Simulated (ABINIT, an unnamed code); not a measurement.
# Excitons of SF6 (Im-3m): kernels and approximations, part 3 of 3

Aim: the absorption spectrum of SF6 (Im-3m) with electron-hole interaction, and what each part of the kernel does.

ABINIT 10.8.3 and the unnamed code; LDA and many-body steps on it, plane waves. Known limits of the many-body steps: not at the basis limit; coarse k mesh; bindings not settled in the k mesh.

So far. Step 12 (Empty states on the mesh, 4×4×4 mesh, 43 bands): On this mesh the gap is 6.302 eV.

## (13) Denser, shifted k mesh (4×4×4)

This step: Bethe-Salpeter equation on LDA with a scissors shift, plane waves, norm-conserving pseudopotentials.

run.abi reads:

```
acell 3*1.0 Angstrom
rprim 
  -2.873504736200 2.873504736200 2.873504736200
  2.873504736200 -2.873504736200 2.873504736200
  2.873504736200 2.873504736200 -2.873504736200
ntypat 2
znucl 16 9
natom 7
typat 1 2 2 2 2 2 2
xred 
  0.000000000000 0.000000000000 0.000000000000
  0.725627210000 0.725627210000 0.000000000000
  0.274372790000 0.274372790000 0.000000000000
  0.000000000000 0.274372790000 0.274372790000
  0.000000000000 0.725627210000 0.725627210000
  0.725627210000 0.000000000000 0.725627210000
  0.274372790000 0.000000000000 0.274372790000
pp_dirpath "pseudos"
pseudos "S.upf, F.upf"
ecut 36
ngkpt 4 4 4
nshiftk 1
shiftk 0.11 0.21 0.31
kptopt 3
chksymbreak 0
istwfk *1
occopt 1
irdwfk 1
optdriver 99
bs_calctype 1
mbpt_sciss 5.978 eV
bs_loband 11
nband 27
bs_exchange_term 1
bs_coulomb_term 21
bs_coupling 0
bs_algorithm 2
bs_freq_mesh 0 18 0.1 eV
zcut 0.15 eV
ecuteps 3
ecutwfn 18
inclvkb 2
mdf_epsinf 1.81
irdden 1
bs_haydock_niter 300
bs_haydock_tol -0.02 0
indata_prefix "in"
outdata_prefix "out"
tmpdata_prefix "tmp"
```

Launch:

```
OMP_NUM_THREADS=1 mpirun -n 4 abinit run.abi > log
```

Numbers of over 12 decimals in the logs are rounded to 6 here.

Log:

```text
.Version 10.8.3 of ABINIT. v10.8.2 released Aug 2026.

 Symmetries : space group Im -3 m (#229); Bravais cI (body-center cubic)
[... echo of the input left out ...]
== DATASET  1 ==================================================================
-   mpi_nproc: 4, omp_nthreads: 1 (-1 if OMP is not activated)

--- !DatasetInfo
iteration_state: {dtset: 1, }
dimensions: {natom: 7, nkpt: 64, mband: 27, nsppol: 1, nspinor: 1, nspden: 1, mpw: 2364, }
cutoff_energies: {ecut:  18.0, pawecutdg:  -1.0, }
[...]
0.1000   1.2943   0.0001   1.1912   0.0000   1.2384   0.0000
   0.2000   1.2943   0.0002   1.1912   0.0000   1.2384   0.0001
[...]
0.8000   1.2959   0.0006   1.1916   0.0002   1.2393   0.0004
   0.9000   1.2964   0.0007   1.1917   0.0002   1.2396   0.0004

== END DATASET(S) ==============================================================
================================================================================

 -outvars: echo values of variables after computation  --------
           etotal      0.0000000000E+00
            nband          27
             nkpt          64
          spgroup         229
 [... the other variables as echoed above ...]

 Calculation completed.
```

Numbers from this step:

```
direct gap of the transition levels : 12.28 eV
transitions in the window           : 2688
Coulomb term of one mesh cell       : 1.236 eV
```

The ε₂ has structure finer than the step of the table below, so its rows give means over 1 eV, whole bins alone (the curve runs from 0 to 18 eV). Peaks (eV: height): BSE 9.7: 2.55, 14.5: 1.00, 15.8: 0.689, 17.1: 2.28; no electron-hole interaction 14.3: 1.31, 17.3: 0.902; Kohn-Sham, no shift 8.3: 1.29, 11.3: 0.899, 14.3: 2.15.

Mean over the three Cartesian directions of q; broadening 0.15 eV; transition window only. Limits: finite bands, cutoff and mesh; exciton not shown settled in the k mesh. ε₂ against photon energy; means over each step:

| photon energy (eV) | BSE | no electron-hole interaction | Kohn-Sham, no shift |
| --- | --- | --- | --- |
| 1 | 4.4e-4 | 2.0e-4 | 8.3e-4 |
| 2 | 9.3e-4 | 4.0e-4 | 0.00180 |
| 3 | 0.00154 | 6.3e-4 | 0.00303 |
| 4 | 0.00233 | 8.9e-4 | 0.00496 |
| 5 | 0.00356 | 0.00120 | 0.00866 |
| 6 | 0.00567 | 0.00159 | 0.0193 |
| 7 | 0.0102 | 0.00211 | 0.122 |
| 8 | 0.0245 | 0.00283 | 0.809 |
| 9 | 0.186 | 0.00392 | 0.324 |
| 10 | 0.997 | 0.00576 | 0.130 |
| 11 | 0.0694 | 0.00939 | 0.531 |
| 12 | 0.0432 | 0.0203 | 0.560 |
| 13 | 0.0665 | 0.131 | 0.270 |
| 14 | 0.350 | 0.821 | 1.29 |
| 15 | 0.411 | 0.305 | 0.947 |
| 16 | 0.416 | 0.133 | 0.185 |
| 17 | 1.26 | 0.547 | 0.0281 |

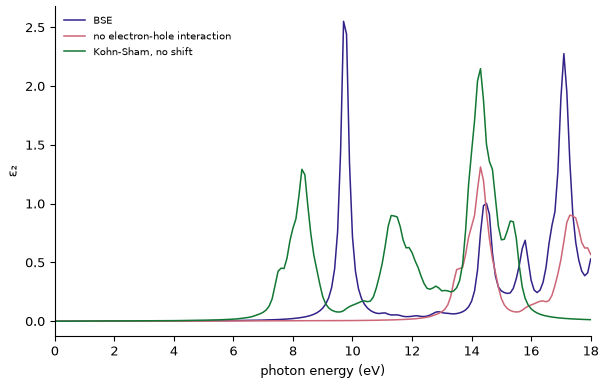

ε₂, plotted against photon energy.

## (14) Window without empty bands

run.abi: that of step 13 with these lines changed.

```diff
@@ -20,6 +20,6 @@
 ecut 36
-ngkpt 4 4 4
+ngkpt 2 2 2
 nshiftk 1
-shiftk 0.11 0.21 0.31
-kptopt 3
+shiftk 0 0 0
+kptopt 1
 chksymbreak 0
@@ -31,17 +31,14 @@
 mbpt_sciss 5.978 eV
-bs_loband 11
-nband 27
+bs_loband 16
+nband 24
 bs_exchange_term 1
-bs_coulomb_term 21
+bs_coulomb_term 11
 bs_coupling 0
-bs_algorithm 2
-bs_freq_mesh 0 18 0.1 eV
+bs_algorithm 1
+bs_freq_mesh 0 15 0.1 eV
 zcut 0.15 eV
-ecuteps 3
+ecuteps 3.6
 ecutwfn 18
 inclvkb 2
-mdf_epsinf 1.81
-irdden 1
-bs_haydock_niter 300
-bs_haydock_tol -0.02 0
+irdscr 1
 indata_prefix "in"
```

Log:

```text
.Version 10.8.3 of ABINIT. v10.8.2 released Aug 2026.

 Symmetries : space group Im -3 m (#229); Bravais cI (body-center cubic)
================================================================================
 Values of the parameters that define the memory need of the present run
     intxc =       0    ionmov =       0      iscf =       7    lmnmax =       6
     lnmax =       6     mgfft =      36  mpssoang =       3    mqgrid =    3001
     natom =       7  nloc_mem =       1    nspden =       1   nspinor =       1
    nsppol =       1      nsym =      48    n1xccc =    2501    ntypat =       2
    occopt =       1   xclevel =       1
-    mband =          24        mffmem =           1         mkmem =           1
       mpw =        2382          nfft =       46656          nkpt =           3
================================================================================
  Rough estimation (10% accuracy) of disk space for files :
================================================================================

--------------------------------------------------------------------------------
------------- Echo of variables that govern the present computation ------------
--------------------------------------------------------------------------------
 -outvars: echo values of preprocessed input variables --------
            acell      1.8897261259E+00  1.8897261259E+00  1.8897261259E+00 Bohr

     bs_algorithm           1
     bs_freq_mesh      0.00000000E+00  5.51239833E-01  3.67493222E-03 Hartree
        bs_loband          16
      chksymbreak           0
             ecut      1.80000000E+01 Hartree
          ecuteps      3.60000000E+00 Hartree
          ecutwfn      1.80000000E+01 Hartree
-          fftalg         312
           irdscr           1
[...]
- 16.00000   6.00000  180309                  znucl, zion, pspdat
12 -1012 2 -1 1132                            pspcod,pspxc,lmax,lloc,mmax
     nproj     2     2     2
  pspatm : epsatm=    8.64647033
         --- l  ekb(1:nproj) -->
[...]
pspatm: atomic psp has been read  and splines computed

- F Generated using ONCVPSP code by D. R. Hamann
-  9.00000   7.00000  201202                  znucl, zion, pspdat
12 -1012 2 -1 824                             pspcod,pspxc,lmax,lloc,mmax
     nproj     2     2     1
  pspatm : epsatm=    4.94580260
         --- l  ekb(1:nproj) -->
             0    6.487052    1.061847
             1   -4.029087   -1.312559
             2   -2.364936
 pspatm: atomic psp has been read  and splines computed

   1.83942172E+03                                ecore*ucvol(ha*bohr**3)
--------------------------------------------------------------------------------

 ==== K-mesh for the wavefunctions ====
 Number of points in the irreducible wedge :     3
 Reduced coordinates and weights :

     1)     0.00000000E+00  0.00000000E+00  0.00000000E+00       0.12500
     2)     5.00000000E-01  0.00000000E+00  0.00000000E+00       0.75000
     3)     5.00000000E-01  5.00000000E-01  5.00000000E-01       0.12500

 Together with 48 symmetry operations and time-reversal symmetry
 yields     8 points in the full Brillouin Zone.

 ==== Q-mesh for the screening function ====
 Number of points in the irreducible wedge :     3
 Reduced coordinates and weights :

     1)     0.00000000E+00  0.00000000E+00  0.00000000E+00       0.12500
     2)     5.00000000E-01  0.00000000E+00  0.00000000E+00       0.75000
     3)     5.00000000E-01  5.00000000E-01  5.00000000E-01       0.12500

 Together with 48 symmetry operations and time-reversal symmetry
 yields     8 points in the full Brillouin Zone.

--- !ERROR
message: |
    BSp%nbnds cannot be smaller than homo
    while BSp%nbnds = 24 and Dtset%nelect =    48.00

--- !ERROR
message: |
    BSp%nbnds cannot be smaller than homo
    while BSp%nbnds = 24 and Dtset%nelect =    48.00

--- from the log ---
BSp%nbnds cannot be smaller than homo
    while BSp%nbnds = 24 and Dtset%nelect =    48.00
```

The run stopped with an error.

The program's words: BSp%nbnds cannot be smaller than homo while BSp%nbnds = 24 and Dtset%nelect =    48.00

The fault put into this input: window without empty bands.

## (15) The runs together

```
                           run   mesh  transitions  broadening (eV)  direct gap (eV)  lowest state (eV)  binding (eV)  mesh cell's term (eV)  tallest peak (eV)  height
                      excitons  2×2×2          224             0.15           12.110              8.731         3.379                  2.583              17.30    1.69
    triplet (no exchange term)  2×2×2          160             0.15           12.110              8.634         3.476                  2.583                  -       -
           beyond Tamm-Dancoff  2×2×2          160             0.15           12.110              8.740         3.370                  2.583              10.40    1.02
               model screening  2×2×2          224             0.15           12.110                  -             -                  2.471              17.40    1.80
denser, shifted k mesh (4×4×4)  4×4×4         2688             0.15           12.280                  -             -                  1.236               9.70    2.55
denser, shifted k mesh (4×4×4)  4×4×4         2688             0.15           12.280                  -             -                  1.236               9.70    2.55
```

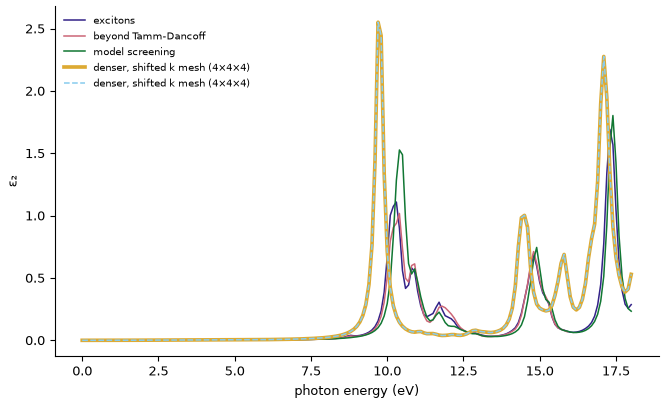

The spectra of the runs.

## (16) Summary of results

| Quantity | Value |
| --- | --- |
| excitons | lowest state 8.731 eV (not settled in the k mesh) |
| triplet (no exchange term) | lowest state 8.634 eV (not settled in the k mesh) |
| beyond Tamm-Dancoff | lowest state 8.740 eV (not settled in the k mesh) |
| model screening | tallest peak 17.4 eV |
| denser, shifted k mesh (4×4×4) | tallest peak 9.7 eV |
| denser, shifted k mesh (4×4×4) | tallest peak 9.7 eV |

In words: On the 2×2×2 mesh the lowest exciton lies at 8.731 eV, 3.379 eV below the direct gap; one cell of the mesh carries a screened Coulomb term of 2.58 eV, so this binding is not shown settled. That state is dark or weak; the first strong one lies at 10.084 eV. Bindings below are those of the lowest state. Triplet (no exchange term), against «excitons (2×2×2)»: the lowest state moves by −0.097 eV (keys changed: bs_loband, bs_exchange_term and bs_freq_mesh). Triplets are dark. Beyond Tamm-Dancoff, against «excitons (2×2×2)»: the lowest state moves by +0.009 eV (keys changed: bs_loband, bs_coupling and bs_freq_mesh). Model screening, against «excitons (2×2×2)»: the tallest peak goes from 17.30 eV to 17.40 eV (keys changed: bs_coulomb_term, bs_algorithm, irdscr, mdf_epsinf, irdden, bs_haydock_niter and bs_haydock_tol). Denser, shifted k mesh (4×4×4), against «model screening (2×2×2)»: the tallest peak goes from 17.40 eV to 9.70 eV (keys changed: ngkpt, shiftk, kptopt, nband, ecuteps and the band window). Denser, shifted k mesh (4×4×4), against «denser, shifted k mesh (4×4×4)»: the tallest peak stays. For «beyond Tamm-Dancoff» the program prints the energy to 0.01 eV alone, so further digits and smaller shifts mean nothing. A rigid shift treats all transitions alike. In the G0W0 table the openings from the upper filled bands to the empty bands at the same k run from +5.15 to +5.98 eV (median +5.56), where the shift is +5.98 eV, so peaks stand off by such differences. Lines within a few meV of each other can be one level split by numerical noise, or distinct levels. Screening is static and electronic alone, and only transitions inside the band window count. The 2×2×2 mesh is coarse for this cell, which bears on the long-range parts of exchange and screening.

[Paths, hosts, dates, memory and timing lines, banners, echoed tables and standing remarks are left out of the program output.]

[Logs are printed without paths, hosts, clocks, repeated set-up lines and the standing remarks that a program may print on its own settings, such as how far it seeks lower states.]

[Runs of the session that timed out or met a known fault of the program may be left out.]

[Hosts, paths, dates, database ids (printed as entryN), source tags and the programs' standing remarks are cut or masked in the printed files.]

[G0W0 gaps are taken among the corrected bands and points alone; a level outside them can change the order at an edge.]

[Where the unnamed code stands beside ABINIT at settings called matched, ABINIT's density can come from a denser mesh and the files from another edition; pairs whose starting gaps differed by over 0.03 eV were left out, so agreement reads better than it is.]
